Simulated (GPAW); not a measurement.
## Quasiparticle gap of Na2S (Fm-3m) in GPAW

Wanted: ground state, empty states, screening and self-energy for Na2S (Fm-3m).

Method: PBE and many-body steps on it, plane waves, in GPAW 26.7.0.

The database entry behind the starting cell differs from later determinations by our own check (about 0.15 % long), so it need not match the best structure at ambient conditions.

**1. Starting point**

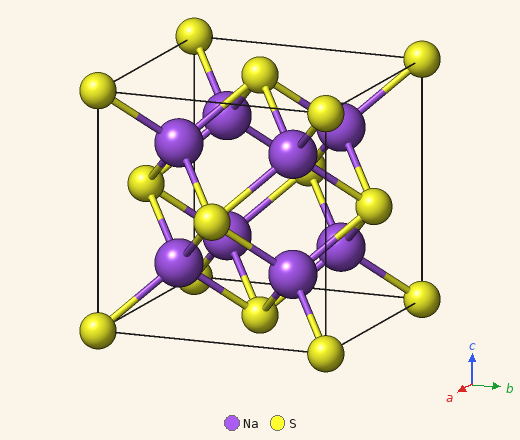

The starting structure, seen slightly off an axis (sodium purple, sulfur yellow). This picture shows the conventional cell, with its axes. Some periodic images of atoms are drawn too.

The cell and positions come from the Crystallography Open Database and are kept as given unless a step says otherwise.

**2. Ground state**

This step: GPAW 26.7.0; DFT, PBE, plane waves, PAW.

The ground-state density comes first.

run.py

```python
import json
import numpy as np
from gpaw.mpi import world
from ase import Atoms
from gpaw import GPAW, PW, FermiDirac

atoms = Atoms(['Na', 'Na', 'S'],
    cell=[[0.0000000000, 3.2735000000, 3.2735000000],
      [3.2735000000, 0.0000000000, 3.2735000000],
      [3.2735000000, 3.2735000000, 0.0000000000]],
    scaled_positions=[[0.2500000000, 0.2500000000, 0.2500000000],
      [0.7500000000, 0.7500000000, 0.7500000000],
      [0.0000000000, 0.0000000000, 0.0000000000]],
    pbc=(True, True, True))
calc = GPAW(mode=PW(450),
    xc='PBE',
    kpts={'size': (6, 6, 6), 'gamma': True},
    occupations=FermiDirac(0.001),
    nbands=-7,
    convergence={'density': 1e-6, 'bands': -3},
    maxiter=100,
    txt='gs.txt')
atoms.calc = calc
res = {'energy': atoms.get_potential_energy()}
kpts = calc.get_ibz_k_points()
res['kpts'] = kpts
res['eigenvalues'] = [calc.get_eigenvalues(kpt=k) for k in range(len(kpts))]
res['n_electrons'] = calc.get_number_of_electrons()
calc.write('gs.gpw')

if world.rank == 0:
    with open('result.json', 'w') as f:
        json.dump(res, f, default=lambda x: x.tolist())
```

Run with:

```console
$ mpirun -n 4 gpaw python run.py
```

Numbers of over 12 decimals in the logs are rounded to 6 here.

Log:

```text
__  _  _
 | _ |_)|_||  |
 |__||  | ||/\| - 26.7.0

Input parameters:
  mode=PW(ecut=450.000000),
  convergence={'density': 1e-06, 'bands': -3},
  kpts=MonkhorstPack(size=(6, 6, 6), gamma=True),
  maxiter=100,
  nbands=-7,
  occupations=Occupations(name='fermi-dirac', width=0.001, fixmagmom=False),
  xc=XC(name='PBE')
  [... matrices ...]
Diagonalizing LCAO Hamiltonian
Converting LCAO to pw mode

                      Na

            Na

       S

Atoms  # Å, Bohr magnetons
|   | symbol |        x |        y |        z |    initial magnetic moments |
| 0 |     Na | 1.636750 | 1.636750 | 1.636750 | ( 0.0000,  0.0000,  0.0000) |
| 1 |     Na | 4.910250 | 4.910250 | 4.910250 | ( 0.0000,  0.0000,  0.0000) |
| 2 |      S | 0.000000 | 0.000000 | 0.000000 | ( 0.0000,  0.0000,  0.0000) |

Unit cell  # Å
| periodic |        x |        y |        z |  lengths |    angles |
|      yes | 0.000000 | 3.273500 | 3.273500 | 4.629428 | 60.000000 |
|      yes | 3.273500 | 0.000000 | 3.273500 | 4.629428 | 60.000000 |
|      yes | 3.273500 | 3.273500 | 0.000000 | 4.629428 | 60.000000 |

Number of symmetries: 48
Symmetry operations  # r_c * U_cc + t_c -> r_c
|    | kind |            matrix            |
|  0 |  σ   |  1, 0, 0,  1, 0,-1,  1,-1, 0 |
|  1 |  C2  |  1, 0, 0,  1,-1, 0,  1, 0,-1 |
|  2 |  E   |  1, 0, 0,  0, 1, 0,  0, 0, 1 |
|  3 |  σ   |  1, 0, 0,  0, 0, 1,  0, 1, 0 |
|  4 |  C4  |  1, 0,-1,  1, 0, 0,  1,-1, 0 |
|  5 |  S6  |  1, 0,-1,  1,-1, 0,  1, 0, 0 |
|  6 |  σ   |  1, 0,-1,  0, 1,-1,  0, 0,-1 |
|  7 |  C3  |  1, 0,-1,  0, 0,-1,  0, 1,-1 |
|  8 |  S6  |  1,-1, 0,  1, 0, 0,  1, 0,-1 |
|  9 |  C4  |  1,-1, 0,  1, 0,-1,  1, 0, 0 |
| 10 |  C3  |  1,-1, 0,  0,-1, 1,  0,-1, 0 |
| 11 |  σ   |  1,-1, 0,  0,-1, 0,  0,-1, 1 |
| 12 |  σ   |  0, 1, 0,  1, 0, 0,  0, 0, 1 |
| 13 |  C4  |  0, 1, 0,  0, 1,-1, -1, 1, 0 |
| 14 |  C3  |  0, 1, 0,  0, 0, 1,  1, 0, 0 |
| 15 |  S6  |  0, 1, 0, -1, 1, 0,  0, 1,-1 |
| 16 |  C2  |  0, 1,-1,  1, 0,-1,  0, 0,-1 |
| 17 |  σ   |  0, 1,-1,  0, 1, 0, -1, 1, 0 |
| 18 |  S4  |  0, 1,-1,  0, 0,-1,  1, 0,-1 |
| 19 |  C4  |  0, 1,-1, -1, 1, 0,  0, 1, 0 |
| 20 |  C3  |  0, 0, 1,  1, 0, 0,  0, 1, 0 |
| 21 |  σ   |  0, 0, 1,  0, 1, 0,  1, 0, 0 |
| 22 |  S6  |  0, 0, 1,  0,-1, 1, -1, 0, 1 |
| 23 |  C4  |  0, 0, 1, -1, 0, 1,  0,-1, 1 |
| 24 |  S4  |  0, 0,-1,  1, 0,-1,  0, 1,-1 |
| 25 |  C3  |  0, 0,-1,  0, 1,-1,  1, 0,-1 |
| 26 |  C2  |  0, 0,-1,  0,-1, 0, -1, 0, 0 |
| 27 |  S6  |  0, 0,-1, -1, 0, 0,  0,-1, 0 |
| 28 |  S4  |  0,-1, 1,  1,-1, 0,  0,-1, 0 |
| 29 |  C4  |  0,-1, 1,  0, 0, 1, -1, 0, 1 |
| 30 |  C2  |  0,-1, 1,  0,-1, 0,  1,-1, 0 |
| 31 |  σ   |  0,-1, 1, -1, 0, 1,  0, 0, 1 |
| 32 |  C3  |  0,-1, 0,  1,-1, 0,  0,-1, 1 |
| 33 |  S6  |  0,-1, 0,  0, 0,-1, -1, 0, 0 |
| 34 |  S4  |  0,-1, 0,  0,-1, 1,  1,-1, 0 |
| 35 |  C2  |  0,-1, 0, -1, 0, 0,  0, 0,-1 |
| 36 |  C2  | -1, 1, 0,  0, 1, 0,  0, 1,-1 |
| 37 |  S6  | -1, 1, 0,  0, 1,-1,  0, 1, 0 |
| 38 |  S4  | -1, 1, 0, -1, 0, 1, -1, 0, 0 |
| 39 |  C3  | -1, 1, 0, -1, 0, 0, -1, 0, 1 |
| 40 |  S6  | -1, 0, 1,  0, 0, 1,  0,-1, 1 |
| 41 |  C2  | -1, 0, 1,  0,-1, 1,  0, 0, 1 |
| 42 |  C3  | -1, 0, 1, -1, 1, 0, -1, 0, 0 |
| 43 |  S4  | -1, 0, 1, -1, 0, 0, -1, 1, 0 |
| 44 |  C2  | -1, 0, 0,  0, 0,-1,  0,-1, 0 |
| 45 |  i   | -1, 0, 0,  0,-1, 0,  0, 0,-1 |
| 46 |  σ   | -1, 0, 0, -1, 1, 0, -1, 0, 1 |
| 47 |  C2  | -1, 0, 0, -1, 0, 1, -1, 1, 0 |

BZ-sampling:
  Number of BZ points: 216
  Number of IBZ points: 16

  Monkhorst-Pack size: [6, 6, 6]
  Monkhorst-Pack shift: [0.083333, 0.083333, 0.083333]

K-points  # in reciprocal-cell coordinates
|     |                                coordinates |     weight |
|   0 | (  0.00000000,   0.00000000,   0.00000000) | 0.00462963 |
|   1 | (  0.16666667,   0.16666667,   0.00000000) | 0.02777778 |
|   2 | (  0.16666667,   0.16666667,   0.16666667) | 0.03703704 |
|   3 | (  0.33333333,   0.16666667,   0.16666667) | 0.05555556 |
|   4 | (  0.33333333,   0.33333333,  -0.33333333) | 0.05555556 |
|   5 | (  0.33333333,   0.33333333,   0.00000000) | 0.02777778 |
|   6 | (  0.33333333,   0.33333333,   0.16666667) | 0.11111111 |
|   7 | (  0.33333333,   0.33333333,   0.33333333) | 0.03703704 |
|   8 | (  0.50000000,   0.33333333,  -0.33333333) | 0.11111111 |
|   9 | (  0.50000000,   0.33333333,  -0.16666667) | 0.05555556 |
| ... |                                            |            |
|  15 | (  0.50000000,   0.50000000,   0.50000000) | 0.01851852 |

Plane wave coefficients: 1536
Cutoff: 450.000000 eV

Spin-components: 1 (collinear spins)
Bands:           17
Projectors:      15
Spin-degeneracy: 2
Datatype:        complex128

  Storage: CPU
  Wave functions: 6_401_792 bytes (1_600_448 per core)
  Projectors: 8_284_672 bytes (2_071_168 per core)
  [... matrices ...]
Parallelization:
  kpt:    4
  domain: 1
  band:   1

Density:
  Valence electrons: 20.0
  Components: 1
  Grid points: [24 24 24]
  Charge: 0.0  # |e|

Potential:
  Grid points: [24 24 24]

species:
  Na:
    name:    Sodium
    Z:       11.0
    valence: 7
    core:    4
    charge:  0.0  # [|e|]
    compensation charges:
      type: gauss
      rc: 0.37  # [Å]
      lmax: 2
    cutoffs:
      filter: 2.17  # [Å]
      core: 2.59  # [Å]
    projectors
    | kind |    occ | energy [eV] | rcut [Å] |
    |   3s |  1.000 |      -2.744 |    1.201 |
    |   2p |  6.000 |     -28.672 |    1.217 |
    |   3p |  0.000 |      -0.743 |    1.217 |
    |    s |        |      24.468 |    1.201 |
    |    d |        |       0.000 |    1.238 |

    Using partial waves for Na as LCAO basis

  S:
    name:    Sulfur
    Z:       16.0
    valence: 6
    core:    10
    charge:  0.0  # [|e|]
    compensation charges:
      type: gauss
      rc: 0.24  # [Å]
      lmax: 2
    cutoffs:
      filter: 1.77  # [Å]
      core: 1.66  # [Å]
    projectors
    | kind |    occ | energy [eV] | rcut [Å] |
    |   3s |  2.000 |     -17.254 |    0.974 |
    |   3p |  4.000 |      -7.008 |    0.979 |
    |    s |        |       9.957 |    0.974 |
    |    p |        |      20.203 |    0.979 |
    |    d |        |       0.000 |    0.900 |

    Using partial waves for S as LCAO basis

Reference energy: -19694.840893  # eV

eigensolver:
  PPCG
  Converge bands: -3
  niter=2

density mixing:
  MSR1-Mixer
  Pratt-step length: 0.05
  Maximum mixing coefficient: 0.75
  Old densities: 10
  SVD Regularization: 0.005
  Good broyden scale: 1.0
  Trust region scale: 1.0
  Backstep threshold: 4.0
  History deletion threshold: 6.0
  Fourier metric: weight=20.0, sigma=0.015

occupation numbers:
  Fermi-Dirac:
    width: 0.0010  # eV

poisson solver:
  ecut: 3600.000000  # eV

xc functional:
  name: PBE with 2 nearest neighbor stencil

Initialization done in: 1.567 s

convergence criteria:
- Maximum integral of absolute [dens]ity change: 1e-06 electrons / valence electron
- Maximum [total energy] change in last 3 cyles: 0.0005 eV / valence electron
- Maximum integral of absolute [eigenst]ate change: 4e-08 eV^2 / valence electron
maximum number of iterations: 100

SCF iterations
|iter     |     time |      energy | eigst |  dens |
|iter:   1|  |  -10.402224 | +0.64 |       |
|iter:   2|  |  -10.303352 | -0.80 | -1.13 |
|iter:   3|  |   -9.978659 | -1.50 | -1.17 |
|iter:   4|  |   -9.985458 | -3.31 | -1.69 |
|iter:   5|  |   -9.988179c| -3.50 | -2.08 |
|iter:   6|  |   -9.988274c| -4.86 | -3.10 |
|iter:   7|  |   -9.988299c| -5.46 | -3.46 |
|iter:   8|  |   -9.988299c| -6.85 | -4.43 |
|iter:   9|  |   -9.988299c| -7.45c| -5.07 |
|iter:  10|  |   -9.988299c| -7.97c| -5.48 |
|iter:  11|  |   -9.988299c| -8.89c| -6.60c|

Converged in 11 steps
SCF loop duration: 3.334 s (0.303 s/step)
Energy contributions relative to reference atoms: (reference = -19694.840893)
  [... matrices ...]
Energy contributions:
  Kinetic:          12.321135
  Coulomb:         -11.409974
  Zero:             -0.020931
  External:          0.000000
  Xc:              -10.878528
  Entropy:          -0.000000
  Spinorbit:         0.000000
  ----------------------------
  Free energy:      -9.988299
  Extrapolated:     -9.988299

dipole moment: (-20.965824, -20.965824, -20.965824)  # |e|*Ang

Fermi level: 0.802
Eigenvalues  # (at kpt = [0.000, 0.000, 0.000])
| band index |      eig [eV] | occ [0-2] |
|          0 |       -21.970 |     2.000 |
|        ... |               |           |
|          2 |       -21.970 |     2.000 |
|          3 |       -21.917 |     2.000 |
|          4 |       -21.917 |     2.000 |
|          5 |       -21.917 |     2.000 |
|          6 |        -9.869 |     2.000 |
|          7 |         0.267 |     2.000 |
|          8 |         0.267 |     2.000 |
|          9 |         0.267 |     2.000 |
|         10 |         2.757 |     0.000 |
|         11 |         7.994 |     0.000 |
|         12 |         7.994 |     0.000 |
|         13 |         7.994 |     0.000 |
|         14 |        11.495 |     0.000 |
|         15 |        11.495 |     0.000 |
|         16 |        11.495 |     0.000 |

Gap: 2.490 eV
Transition (v -> c):
  (s=0, k=0, n=9, [0.00, 0.00, 0.00]) -> (s=0, k=0, n=10, [0.00, 0.00, 0.00])
No difference between direct/indirect transitions
# Writing to gs.gpw (mode='')
  [... matrices ...]
```

Wall time 7.6 s (4 MPI ranks of Arm Neoverse V1, shared host); peak memory 0.64 GiB.

Numbers from this step:

| Property | Result |
| --- | --- |
| total energy | -9.988 eV |
| gap | 2.490 eV |
| k of the valence top | 0, 0, 0 |
| k of the conduction bottom | 0, 0, 0 |
| least direct gap | 2.490 eV |

The gap is direct, at Γ.

**3. Bands along the symmetry lines**

Levels along a band path, at the cheap level, show where the edges lie and whether the meshes to come will hold them.

run.py

```python
import json
import numpy as np
from gpaw.mpi import world
from gpaw import GPAW

path = [[0.000000, 0.000000, 0.000000],
    [0.062500, 0.000000, 0.062500],
    [0.125000, 0.000000, 0.125000],
    [0.187500, 0.000000, 0.187500],
    [0.250000, 0.000000, 0.250000],
    [0.312500, 0.000000, 0.312500],
    [0.375000, 0.000000, 0.375000],
    [0.437500, 0.000000, 0.437500],
    [0.500000, 0.000000, 0.500000],
    [0.515625, 0.031250, 0.515625],
    [0.531250, 0.062500, 0.531250],
    [0.546875, 0.093750, 0.546875],
    [0.562500, 0.125000, 0.562500],
    [0.578125, 0.156250, 0.578125],
    [0.593750, 0.187500, 0.593750],
    [0.609375, 0.218750, 0.609375],
    [0.625000, 0.250000, 0.625000],
    [0.375000, 0.375000, 0.750000],
    [0.328125, 0.328125, 0.656250],
    [0.281250, 0.281250, 0.562500],
    [0.234375, 0.234375, 0.468750],
    [0.187500, 0.187500, 0.375000],
    [0.140625, 0.140625, 0.281250],
    [0.093750, 0.093750, 0.187500],
    [0.046875, 0.046875, 0.093750],
    [0.000000, 0.000000, 0.000000],
    [0.062500, 0.062500, 0.062500],
    [0.125000, 0.125000, 0.125000],
    [0.187500, 0.187500, 0.187500],
    [0.250000, 0.250000, 0.250000],
    [0.312500, 0.312500, 0.312500],
    [0.375000, 0.375000, 0.375000],
    [0.437500, 0.437500, 0.437500],
    [0.500000, 0.500000, 0.500000],
    [0.500000, 0.468750, 0.531250],
    [0.500000, 0.437500, 0.562500],
    [0.500000, 0.406250, 0.593750],
    [0.500000, 0.375000, 0.625000],
    [0.500000, 0.343750, 0.656250],
    [0.500000, 0.312500, 0.687500],
    [0.500000, 0.281250, 0.718750],
    [0.500000, 0.250000, 0.750000],
    [0.500000, 0.218750, 0.718750],
    [0.500000, 0.187500, 0.687500],
    [0.500000, 0.156250, 0.656250],
    [0.500000, 0.125000, 0.625000],
    [0.500000, 0.093750, 0.593750],
    [0.500000, 0.062500, 0.562500],
    [0.500000, 0.031250, 0.531250],
    [0.500000, 0.000000, 0.500000]]
calc = GPAW('gs.gpw').fixed_density(kpts=path,
    symmetry='off',
    nbands=20,
    convergence={'bands': 16},
    txt='bands.txt')
res = {}
kpts = calc.get_ibz_k_points()
res['kpts'] = kpts
res['eigenvalues'] = [calc.get_eigenvalues(kpt=k) for k in range(len(kpts))]
res['n_electrons'] = calc.get_number_of_electrons()

if world.rank == 0:
    with open('result.json', 'w') as f:
        json.dump(res, f, default=lambda x: x.tolist())
```

Run with:

```console
$ mpirun -n 4 gpaw python run.py
```

Log:

```text
Diagonalizing LCAO Hamiltonian
Converting LCAO to pw mode
convergence criteria:
- Maximum integral of absolute [eigenst]ate change: 4e-08 eV^2 / valence electron
maximum number of iterations: 100

SCF iterations
|iter     |     time |      energy | eigst |  dens |
|iter:   1|  |             | +1.31 |       |
|iter:   2|  |             | -0.22 |       |
|iter:   3|  |             | -0.58 |       |
[...]
|iter:   7|  |             | -5.55 |       |
|iter:   8|  |             | -6.64 |       |
|iter:   9|  |             | -7.64c|       |
SCF steps: 9
  __  _  _
 | _ |_)|_||  |
 |__||  | ||/\| - 26.7.0

Input parameters:
  mode=PW(ecut=450.000000),
  convergence={'bands': 16},
  gpts=array([24, 24, 24]),
  kpts=KPoints(kpts=array([[0.      , 0.      , 0.      ],
         [0.0625  , 0.      , 0.0625  ],
         [0.125   , 0.      , 0.125   ],
         [0.1875  , 0.      , 0.1875  ],
[...]
[0.515625, 0.03125 , 0.515625],
[...]
[0.546875, 0.09375 , 0.546875],
[...]
[0.578125, 0.15625 , 0.578125],
[...]
[0.609375, 0.21875 , 0.609375],
[...]
[0.328125, 0.328125, 0.65625 ],
[...]
[0.234375, 0.234375, 0.46875 ],
[...]
[0.140625, 0.140625, 0.28125 ],
[...]
[0.046875, 0.046875, 0.09375 ],
[...]
[0.5     , 0.0625  , 0.5625  ],
         [0.5     , 0.03125 , 0.53125 ],
         [0.5     , 0.      , 0.5     ]])),
  maxiter=100,
  nbands=20,
  occupations=Occupations(name='fermi-dirac', width=0.001, fixmagmom=False),
  parallel={},
  symmetry=Symmetry(point_group=False, time_reversal=False),
  xc=XC(name='PBE')
  [... matrices ...]
timing:  # [seconds]
  Total: 0.098  # ━━━━━━━━━━━━━━━━━━━━━━━━━━━━━━━━━━━━━━━━━━━━━━━━━━━━━━━━━━━
```

Elapsed: 12 s, on 4 MPI ranks; peak memory 0.69 GiB.

This step gave:

```yaml
gap: 2.490 eV
k_of_the_valence_top: 0, 0, 0
k_of_the_conduction_bottom: 0, 0, 0
least_direct_gap: 2.490 eV
```

The gap is 2.490 eV, as in the run before at this level.

Electronic bands along the path, in eV, zero at the top of the highest filled band:

| point | band 7 | band 8 | band 9 | band 10 | band 11 | band 12 | band 13 | band 14 |
| --- | --- | --- | --- | --- | --- | --- | --- | --- |
| Γ | -10.14 | 0.00 | 0.00 | 0.00 | 2.49 | 7.73 | 7.73 | 7.73 |
| X | -9.82 | -1.46 | -0.45 | -0.45 | 3.85 | 6.00 | 8.45 | 9.77 |
| U | -9.82 | -1.22 | -0.92 | -0.35 | 4.55 | 6.41 | 7.85 | 8.61 |
| jump to K | -9.82 | -1.22 | -0.92 | -0.35 | 4.55 | 6.41 | 7.85 | 8.61 |
| Γ | -10.14 | 0.00 | 0.00 | 0.00 | 2.49 | 7.73 | 7.73 | 7.73 |
| L | -9.89 | -1.63 | -0.13 | -0.13 | 4.79 | 6.45 | 7.14 | 7.14 |
| W | -9.81 | -1.01 | -1.01 | -0.57 | 4.82 | 7.21 | 7.21 | 7.28 |
| X | -9.82 | -1.46 | -0.45 | -0.45 | 3.85 | 6.00 | 8.45 | 9.77 |

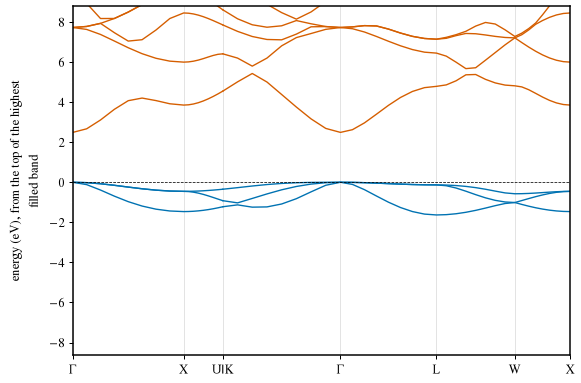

Electronic bands along the path; lines of filled and empty bands in two colours.

**4. Empty states on the mesh, 4×4×4 mesh, 123 bands**

The sums over transitions need many empty states on a uniform mesh; this step solves for them.

run.py

```python
import json
import numpy as np
from gpaw.mpi import world
from gpaw import GPAW

calc = GPAW('gs.gpw').fixed_density(kpts={'size': (4, 4, 4), 'gamma': True},
    parallel={'domain': 1, 'band': 1},
    txt='nscf.txt')
calc.diagonalize_full_hamiltonian(nbands=123)
calc.write('full.gpw', mode='all')
res = {}
kpts = calc.get_ibz_k_points()
res['kpts'] = kpts
res['eigenvalues'] = [calc.get_eigenvalues(kpt=k) for k in range(len(kpts))]
res['n_electrons'] = calc.get_number_of_electrons()

if world.rank == 0:
    with open('result.json', 'w') as f:
        json.dump(res, f, default=lambda x: x.tolist())
```

Run with:

```console
$ mpirun -n 4 gpaw python run.py
```

Log:

```text
Diagonalizing LCAO Hamiltonian
Converting LCAO to pw mode
convergence criteria:
- Maximum integral of absolute [eigenst]ate change: 4e-08 eV^2 / valence electron
maximum number of iterations: 100

SCF iterations
|iter     |     time |      energy | eigst |  dens |
|iter:   1|  |             | +0.62 |       |
|iter:   2|  |             | -0.82 |       |
|iter:   3|  |             | -2.28 |       |
|iter:   4|  |             | -3.50 |       |
|iter:   5|  |             | -4.91 |       |
|iter:   6|  |             | -5.98 |       |
|iter:   7|  |             | -7.23 |       |
|iter:   8|  |             | -7.90c|       |
SCF steps: 8
  __  _  _
 | _ |_)|_||  |
 |__||  | ||/\| - 26.7.0

Input parameters:
  mode=PW(ecut=450.000000),
  convergence={'density': 1e-06, 'bands': -3},
  gpts=array([24, 24, 24]),
  kpts=MonkhorstPack(size=(4, 4, 4), gamma=True),
  maxiter=100,
  nbands=17,
  occupations=Occupations(name='fermi-dirac', width=0.001, fixmagmom=False),
  parallel={'domain': 1, 'band': 1},
  xc=XC(name='PBE')
Matrix size: 1491x1491
# Writing to full.gpw (mode='all')
  [... matrices ...]

timing:  # [seconds]
  Total: 15.223  # ━━━━━━━━━━━━━━━━━━━━━━━━━━━━━━━━━━━━━━━━━━━━━━━━━━━━━━━━━━
```

Run time: 21 s. Hardware: 4 MPI ranks; peak memory 1.4 GiB.

Numbers from this step:

* gap: 2.490 eV
* k of the valence top: 0, 0, 0
* k of the conduction bottom: 0, 0, 0
* least direct gap: 2.490 eV
* k points computed: 8
* lowest point of the top converged band, above the valence top: 73.5549 eV

On this mesh the gap is 2.490 eV.

[end of part 1 of 2]

[Paths, hosts, dates, memory and timing lines, banners, echoed tables and standing remarks are left out of the program output.]

[Logs are printed without paths, hosts, clocks, repeated set-up lines and the standing remarks that a program may print on its own settings, such as how far it seeks lower states.]

[Runs of the session that timed out or met a known fault of the program may be left out.]

[Hosts, paths, dates, database ids (printed as entryN), source tags and the programs' standing remarks are cut or masked in the printed files.]
